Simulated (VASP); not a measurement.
# Atomic motion in the optical modes of EuTiO₃

EuTiO₃ (space group Pm3̄m, No. 221). The arrows show how the atoms move in three of the vibrations at the zone centre; half a period later all arrows turn round. Modes computed with r²SCAN+U in VASP (6 × 6 × 6 k-points), at the computed lattice constants.

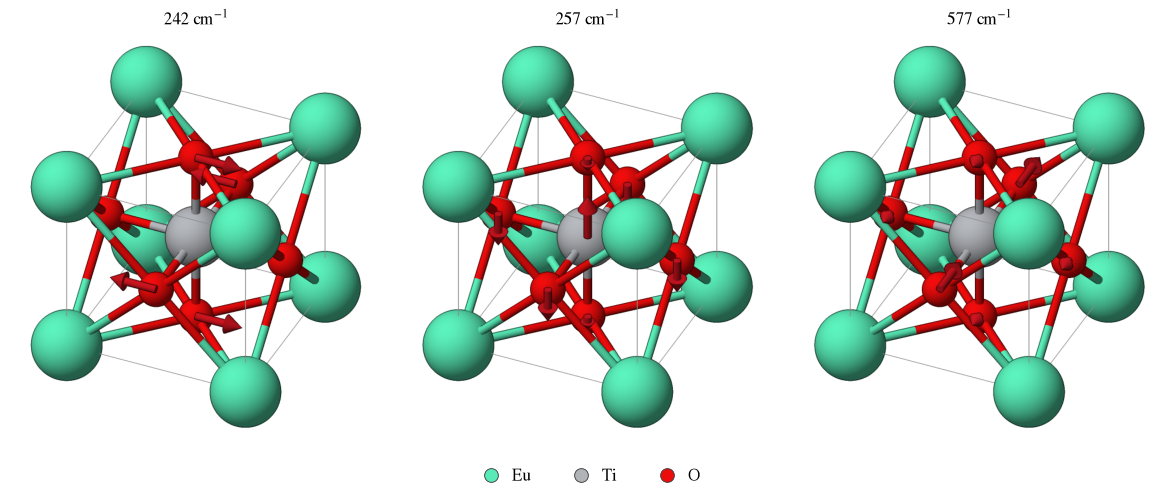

The mode at 242 cm⁻¹ is threefold, so the motion can also point elsewhere; in it only O atoms move. The mode at 257 cm⁻¹ is threefold, so the motion can also point elsewhere; in it Ti has 68 % of the kinetic energy. The mode at 577 cm⁻¹ is threefold, so the motion can also point elsewhere; in it O has 99 % of the kinetic energy.

The run is spin-polarised.

Measured cost: 8.9 min on 8 MPI ranks of Intel Xeon 6975P-C (Granite Rapids), shared host (VASP, finite displacements, r2SCAN+U, spin-polarised, EuTiO3, 5 atoms, k-mesh 6×6×6, cutoff 520 eV).
